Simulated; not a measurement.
# How the lattice of Na takes up heat

Na in the cubic space group Im3̄m; a = 4.206 Å. The phonons behind the curve were computed with PBE by density-functional perturbation theory on 6 × 6 × 6 wavevectors.

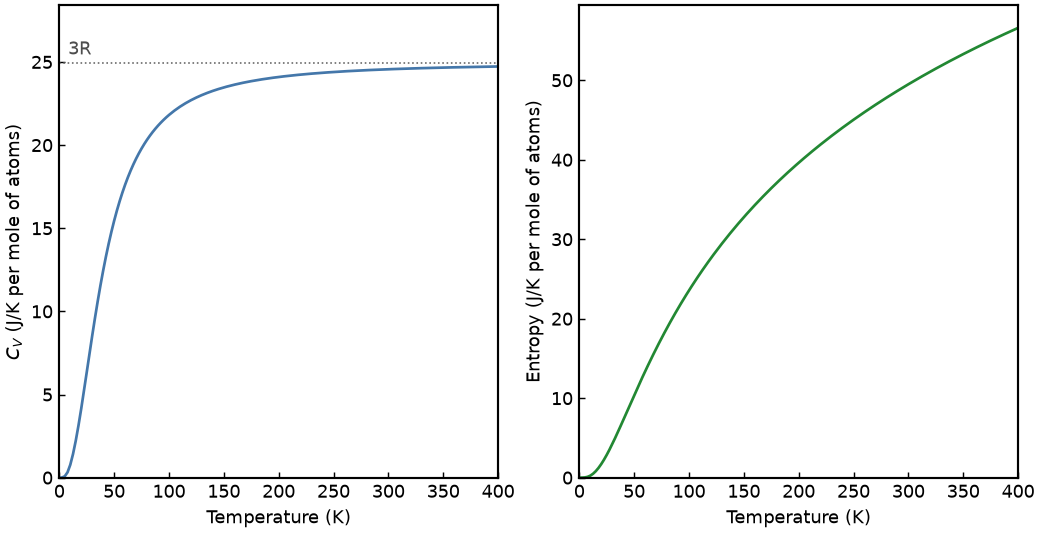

At 300 K the heat capacity is 24.6 J/K per mole of atoms, 98 % of the classical 3R = 24.9. It passes half of the classical value at 40 K. The highest phonon frequency is 128 cm⁻¹, which corresponds to 185 K: far below that temperature the stiffest modes are hardly excited. The vibrational entropy at 300 K is 49.5 J/K per mole of atoms. All of this is harmonic, at constant volume.

Cost of the run (DFPT phonons and electron-phonon coupling, PBE, Na, 1 atom, k-mesh 12×12×12, cutoff 1034 eV, q-mesh 6×6×6): 3.5 min of wall time on 16 threads of Arm Neoverse V2, shared host.
